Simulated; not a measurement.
**ZnGe (singlet): the correlation ladder, def2-SVP**

How much of the correlation energy of ZnGe (singlet) does each wave-function method recover here?

Program: an electronic-structure code, Gaussian basis. Level of theory: def2-SVP, core rule «outside noble gas», up to 23 orbitals frozen. These are calculated values, not measurements.

Plan: UHF; CCSD(T) on RHF; CCSD(T) on UHF; CISD; CCSDT(Q) on RHF; CCSDT(Q) on UHF; CCSDTQ on RHF; CASSCF and MRCISD+Q, 16 electrons in 10 orbitals; CASSCF and NEVPT4(SD), 16 electrons in 10 orbitals; CASSCF and NEVPT2, 16 electrons in 10 orbitals.

5 further runs of the same task are left out: 1 that didn't finish, 4 set aside as unsound or not needed.

## 1. What is computed

The geometry is a PBE0/def2-TZVP stationary point (not a proven minimum). No spin-orbit coupling is included. The filled d shell of Ge may be among the frozen orbitals whatever the setting's name suggests; the logs give the count.

2 atoms, charge 0, spin multiplicity 1.

Atoms are counted from 1 here; the program's logs count them from 0.

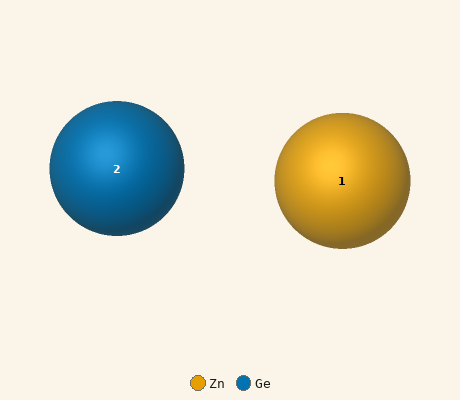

The structure; zinc amber, germanium blue; atoms are numbered from 1 in the order of the file.

In the tables R marks a restricted determinant and U an unrestricted one; 'valence' is the active space of 16 electrons in 10 orbitals; energies count from the table's Hartree-Fock row.

## 2. UHF

Input file in.yaml:

```yaml
crystal:
  periodic: [false, false, false]
  atoms:
    - {symbol: Zn, position_ang: [0.000000, 0.000000, 0.000000]}
    - {symbol: Ge, position_ang: [0.000000, 0.000000, 2.424600]}
basis:
  gaussian: {orbitals: def2-SVP}
magnetization: {spin_polarized: true, initial_magnetization: 0}
hamiltonian: {xc: hf}
output: {orbitals: {seedname: orbitals}}
```

Command:

```bash
dft run in.yaml --threads 1 --pin off --events-out ev --progress --plain --max-ram 2816MiB --backend cpu
```

Log:

```text
Functional definition: HF
  name "HF"
  cite "Fock, Z. Phys. 61, 126 (1930) doi:10.1007/BF01340294"
  parent pbe
  exchange = exact_x
  correlation = 0
612 factors; integrals over basis functions are off by at most 6.4e-4 eV
mean field evaluation 1: about -104833.3664 eV, gradient 4.8e0 eV
mean field evaluation 2: about -104833.3889 eV, gradient 4.8e0 eV
mean field evaluation 4: about -104833.5834 eV, gradient 6.9e-1 eV
mean field evaluation 8: about -104833.5877 eV, gradient 2.1e-3 eV
mean field evaluation 16: about -104833.6943 eV, gradient 7.2e-1 eV
mean field evaluation 32: about -104834.7932 eV, gradient 2.7e-5 eV
mean field evaluation 64: about -104834.3427 eV, gradient 8.0e-1 eV
mean field evaluation 96: about -104831.7464 eV, gradient 1.0e0 eV
mean field evaluation 128: about -104825.0850 eV, gradient 4.7e-2 eV
mean field evaluation 160: about -104831.1892 eV, gradient 1.1e1 eV
mean field evaluation 192: about -104834.7068 eV, gradient 3.6e-1 eV
mean field evaluation 224: about -104828.8055 eV, gradient 1.1e1 eV
mean field evaluation 256: about -104833.7320 eV, gradient 5.1e0 eV
mean field evaluation 288: about -104833.5500 eV, gradient 5.6e0 eV
mean field evaluation 320: about -104834.4229 eV, gradient 8.5e-2 eV
mean field evaluation 352: about -104834.3252 eV, gradient 4.8e-1 eV
mean field evaluation 384: about -104834.7834 eV, gradient 2.9e-1 eV
mean field evaluation 416: about -104833.5877 eV, gradient 3.8e-2 eV
mean field evaluation 448: about -104834.7811 eV, gradient 7.9e-1 eV
mean field -104834.79322747 eV, -3852.6075915345 hartree, gradient 1.0e-6 eV, S^2 1.344597; 12 other end points of the search recorded, 0 dependent functions left out
reference -104834.79322747 eV, -3852.6075915345 hartree; 31, 31 occupied and 32, 32 virtual orbitals, 612 factors
Total energy: -104834.79322747 eV, -3852.6075915345 hartree
```

It took 11 s on 1 thread of AMD EPYC 7R13, shared host.

From the report: ⟨S²⟩ of the determinant 1.345 (pure singlet: 0.00). The determinant is far from a pure spin state, so its energy mixes those of several spin states (harmless only where they are near-degenerate, as at dissociation).

The unrestricted solution breaks the spin symmetry, so the restricted determinant is unstable here.

## 3. CCSD(T) on RHF

Input file in.yaml:

```yaml
crystal:
  periodic: [false, false, false]
  atoms:
    - {symbol: Zn, position_ang: [0.000000, 0.000000, 0.000000]}
    - {symbol: Ge, position_ang: [0.000000, 0.000000, 2.424600]}
basis:
  gaussian: {orbitals: def2-SVP}
magnetization: {spin_polarized: false}
correlation: {method: ccsd_t, electrons: outside_noble_gas}
```

Same command.

Log, cut to the lines that bear on the results:

```text
Functional definition: HF
  name "HF"
  cite "Fock, Z. Phys. 61, 126 (1930) doi:10.1007/BF01340294"
  parent pbe
[...]
612 factors; integrals over basis functions are off by at most 6.4e-4 eV
[...]
mean field -104833.58771261 eV, -3852.5632896807 hartree, gradient 2.6e-6 eV, S^2 0.000000; 6 other end points of the search recorded, 0 dependent functions left out; unrestricted orbitals would lower it
[...]
determinant -104833.58771261 eV, -3852.5632896807 hartree, with singles and doubles -104843.44807817 eV, -3852.9256514313 hartree
determinant -104831.80470939 eV, -3852.4977655207 hartree, with singles and doubles -104841.39305738 eV, -3852.8501308101 hartree
unrestricted determinant -104834.79322747 eV, -3852.6075915344 hartree, S^2 1.3446
23 core orbitals not correlated: weight in the atoms' cores, before any rotation towards them, 1.000 or more for the frozen orbitals, at most 0.000 for the correlated occupied ones
reference -104833.58771261 eV, -3852.5632896807 hartree; 8, 8 occupied and 32, 32 virtual orbitals, 612 factors
second order -9.78257782 eV of doubles, -0.00000000 eV of singles
cycle   1  -9.86579534 eV  change   -5.4e-3 eV  update   9.2e-3
[...]
cycle  11  -9.88603510 eV  change   -4.0e-6 eV  update   5.2e-6
perturbative correction -0.37735843 eV, -0.0138676664 hartree
Total energy: -104843.85110615 eV, -3852.9404624362 hartree
```

Run time: 6 s. Hardware: 1 thread of AMD EPYC 7R13, shared host.

From the report: correlation -10.2634 eV; T1 0.014; largest double amplitude 0.26.

## 4. CCSD(T) on UHF

Edit in.yaml of step 3 so:

```diff
@@ -7,3 +7,3 @@
   gaussian: {orbitals: def2-SVP}
-magnetization: {spin_polarized: false}
+magnetization: {spin_polarized: true, initial_magnetization: 0}
 correlation: {method: ccsd_t, electrons: outside_noble_gas}
```

Launched as before.

Log, cut to the lines that bear on the results:

```text
Functional definition: HF
  name "HF"
  cite "Fock, Z. Phys. 61, 126 (1930) doi:10.1007/BF01340294"
  parent pbe
[...]
612 factors; integrals over basis functions are off by at most 6.4e-4 eV
[...]
mean field -104834.79322747 eV, -3852.6075915345 hartree, gradient 8.7e-6 eV, S^2 1.344596; 34 other end points of the search recorded, 0 dependent functions left out
determinant -104834.79322747 eV, -3852.6075915345 hartree, with singles and doubles -104844.17638701 eV, -3852.9524162875 hartree
determinant -104834.42312688 eV, -3852.5939905885 hartree, with singles and doubles -104843.56360073 eV, -3852.9298968070 hartree
determinant -104833.65392693 eV, -3852.5657230118 hartree, with singles and doubles -104843.42758802 eV, -3852.9248984322 hartree
determinant -104833.58771275 eV, -3852.5632896858 hartree, with singles and doubles -104843.44900961 eV, -3852.9256856610 hartree
[...]
determinant -104834.73657912 eV, -3852.6055097461 hartree, with singles and doubles -104844.24118306 eV, -3852.9547974983 hartree
determinant -104831.80470941 eV, -3852.4977655216 hartree, with singles and doubles -104841.39626276 eV, -3852.8502486056 hartree
[...]
23 core orbitals not correlated: weight in the atoms' cores, before any rotation towards them, 1.000 or more for the frozen orbitals, at most 0.000 for the correlated occupied ones
reference -104834.73657890 eV, -3852.6055097379 hartree; 8, 8 occupied and 32, 32 virtual orbitals, 612 factors
second order -9.41253440 eV of doubles, -0.00000000 eV of singles
cycle   1  -9.50460448 eV  change   -5.5e-7 eV  update   1.8e-4
[...]
cycle   4  -9.50459919 eV  change    2.0e-6 eV  update   1.8e-5
perturbative correction -0.40104940 eV, -0.0147382937 hartree
WARN: the results are in doubt because among natural orbitals full CI differs from the method by +0.959 eV
Total energy: -104844.64222750 eV, -3852.9695356095 hartree
In doubt: among natural orbitals full CI differs from the method by +0.959 eV
```

It took 51 s on 1 thread of AMD EPYC 7R13, shared host.

From the report: ⟨S²⟩ of the determinant 1.021 (pure singlet: 0.00); correlation -9.9056 eV; T1 0.014; largest double amplitude 0.24. The determinant is far from a pure spin state, so its energy mixes those of several spin states (harmless only where they are near-degenerate, as at dissociation). The program marks this result as in doubt; its last lines say why.

## 5. CISD

Input file in.yaml:

```yaml
crystal:
  periodic: [false, false, false]
  atoms:
    - {symbol: Zn, position_ang: [0.000000, 0.000000, 0.000000]}
    - {symbol: Ge, position_ang: [0.000000, 0.000000, 2.424600]}
basis:
  gaussian: {orbitals: def2-SVP}
correlation: {active_space: {ras: {orbitals: [8, 0, 32], electrons: 16, max_holes: 2, max_particles: 2}, fixed_orbitals: true}}
```

The command is unchanged.

Log, cut to the lines that bear on the results:

```text
Functional definition: HF
  name "HF"
  cite "Fock, Z. Phys. 61, 126 (1930) doi:10.1007/BF01340294"
  parent pbe
[...]
612 factors; integrals over basis functions are off by at most 6.4e-4 eV
[...]
mean field -104833.58771261 eV, -3852.5632896807 hartree, gradient 2.6e-6 eV, S^2 0.000000; 6 other end points of the search recorded, 0 dependent functions left out
reference -104833.58771261 eV, -3852.5632896807 hartree; 31, 31 occupied and 32, 32 virtual orbitals, 612 factors
state -104842.43093053 eV, -3852.8882719447 hartree
Total energy: -104842.43093053 eV, -3852.8882719447 hartree
```

Wall time 4.3 s (1 thread of AMD EPYC 7R13, shared host).

From the report: 46,953 determinants.

## 6. CCSDT(Q) on RHF

Input file in.yaml:

```yaml
crystal:
  periodic: [false, false, false]
  atoms:
    - {symbol: Zn, position_ang: [0.000000, 0.000000, 0.000000]}
    - {symbol: Ge, position_ang: [0.000000, 0.000000, 2.424600]}
basis:
  gaussian: {orbitals: def2-SVP}
magnetization: {spin_polarized: false}
correlation: {method: ccsdt_q, electrons: outside_noble_gas}
```

The command is unchanged.

Log, cut to the lines that bear on the results:

```text
Functional definition: HF
  name "HF"
  cite "Fock, Z. Phys. 61, 126 (1930) doi:10.1007/BF01340294"
  parent pbe
[...]
930 factors; integrals over basis functions are off by at most 2.1e-7 eV
[...]
mean field -104833.58780052 eV, -3852.5632929111 hartree, gradient 3.7e-6 eV, S^2 0.000000; 5 other end points of the search recorded, 0 dependent functions left out; unrestricted orbitals would lower it
[...]
determinant -104833.58780052 eV, -3852.5632929111 hartree, with singles and doubles -104843.44817628 eV, -3852.9256550366 hartree
determinant -104831.80478420 eV, -3852.4977682700 hartree, with singles and doubles -104841.39315385 eV, -3852.8501343554 hartree
unrestricted determinant -104834.79334118 eV, -3852.6075957131 hartree, S^2 1.3446
23 core orbitals not correlated: weight in the atoms' cores, before any rotation towards them, 1.000 or more for the frozen orbitals, at most 0.000 for the correlated occupied ones
reference -104833.58780052 eV, -3852.5632929111 hartree; 8, 8 occupied and 32, 32 virtual orbitals, 930 factors
second order -9.78259285 eV of doubles, -0.00000000 eV of singles
cycle   1  -9.37723575 eV  change    4.1e-1 eV  update   1.1e-1
[...]
cycle  27  -10.38466338 eV  change   -4.5e-7 eV  update   1.1e-6
perturbative correction -0.02534955 eV, -0.0009315788 hartree
WARN: these amplitudes may be one of several solutions (largest doubles amplitude 0.84, level shift 0.00 eV)
Total energy: -104843.99781345 eV, -3852.9458538301 hartree
```

Wall time 22 s (1 thread of AMD EPYC 7R13, shared host); peak memory 0.38 GiB.

From the report: correlation -10.4100 eV; T1 0.013; largest double amplitude 0.84. The report flags that the cluster equations may have other roots.

## 7. CCSDT(Q) on UHF

Edit in.yaml of step 6 so:

```diff
@@ -7,3 +7,3 @@
   gaussian: {orbitals: def2-SVP}
-magnetization: {spin_polarized: false}
+magnetization: {spin_polarized: true, initial_magnetization: 0}
 correlation: {method: ccsdt_q, electrons: outside_noble_gas}
```

Command:

```bash
dft run in.yaml --threads 2 --pin off --events-out ev --progress --plain --max-ram 16896MiB --backend cuda --devices 0, --max-vram 18GiB
```

Log, cut to the lines that bear on the results:

```text
Functional definition: HF
  name "HF"
  cite "Fock, Z. Phys. 61, 126 (1930) doi:10.1007/BF01340294"
  parent pbe
[...]
930 factors; integrals over basis functions are off by at most 2.1e-7 eV
[...]
mean field -104834.79334118 eV, -3852.6075957134 hartree, gradient 1.9e-6 eV, S^2 1.344606; 30 other end points of the search recorded, 0 dependent functions left out
determinant -104834.79334118 eV, -3852.6075957134 hartree, with singles and doubles -104844.17648959 eV, -3852.9524200573 hartree
determinant -104834.42322463 eV, -3852.5939941807 hartree, with singles and doubles -104843.56370182 eV, -3852.9299005219 hartree
determinant -104833.65401751 eV, -3852.5657263408 hartree, with singles and doubles -104843.42765083 eV, -3852.9249007402 hartree
determinant -104833.58780052 eV, -3852.5632929111 hartree, with singles and doubles -104843.44910554 eV, -3852.9256891862 hartree
[...]
determinant -104834.73668921 eV, -3852.6055137916 hartree, with singles and doubles -104844.24128816 eV, -3852.9548013609 hartree
determinant -104831.80478420 eV, -3852.4977682700 hartree, with singles and doubles -104841.39636644 eV, -3852.8502524158 hartree
23 core orbitals not correlated: weight in the atoms' cores, before any rotation towards them, 1.000 or more for the frozen orbitals, at most 0.000 for the correlated occupied ones
reference -104834.73668921 eV, -3852.6055137916 hartree; 8, 8 occupied and 32, 32 virtual orbitals, 930 factors
second order -9.41253629 eV of doubles, -0.00000000 eV of singles
cycle   1  -8.99226940 eV  change    4.2e-1 eV  update   1.1e-1
[...]
cycle  26  -10.13335696 eV  change    1.2e-7 eV  update   1.7e-6
perturbative correction -0.03664063 eV, -0.0013465181 hartree
WARN: the results are in doubt because among natural orbitals full CI differs from the method by +1.016 eV
Total energy: -104844.90668679 eV, -3852.9792543094 hartree
In doubt: among natural orbitals full CI differs from the method by +1.016 eV
```

Run time: 45 s. Hardware: 1 × H100 (card shared with other runs) with 2 threads of AMD EPYC 7R13, shared host; peak host memory 0.9 GiB.

From the report: ⟨S²⟩ of the determinant 1.021 (pure singlet: 0.00); correlation -10.1700 eV; T1 0.013; largest double amplitude 0.83. The determinant is far from a pure spin state, so its energy mixes those of several spin states (harmless only where they are near-degenerate, as at dissociation). The program marks this result as in doubt; its last lines say why.

(Part 1 of 2 ends here.)
